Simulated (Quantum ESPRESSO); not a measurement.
# Bands of WS₂ along high-symmetry lines

Tungstenite (WS₂) in the trigonal space group R3m, a = 3.158 Å and c = 18.490 Å. The plot shows bands computed with PBEsol in Quantum ESPRESSO (a plane-wave cutoff of 844 eV). Dots are the computed points. Zero is the top of the valence band.

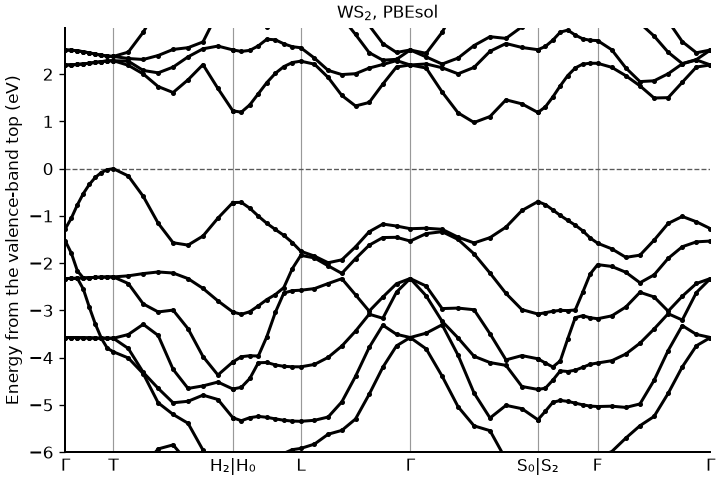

On the lines shown, the highest filled state is at T, the lowest empty one between Γ and S₀ (about 50 % of the way from Γ). The gap between them is 0.98 eV and indirect; the smallest vertical gap is 1.89 eV, at S₀. PBEsol as a rule gives too small a gap, so the measured one is probably larger. The run leaves out spin–orbit coupling, which for W splits and shifts bands noticeably.

Wall times in the study that this comes from, which may hold more runs than are used here (Quantum ESPRESSO's pw.x, PBEsol, WS2, 3 atoms, cutoff 62 Ry), all on 8 MPI ranks of Arm Neoverse V1, shared host:

| run | k-mesh | wall time |
| --- | --- | --- |
| SCF | 8×8×8 | 26 s |
| bands at fixed density | – | 8.1 s |

Each time is that of one step. Some steps read the files of earlier runs, which need not all be listed here.

[This study's Quantum ESPRESSO runs used version 7.5.]
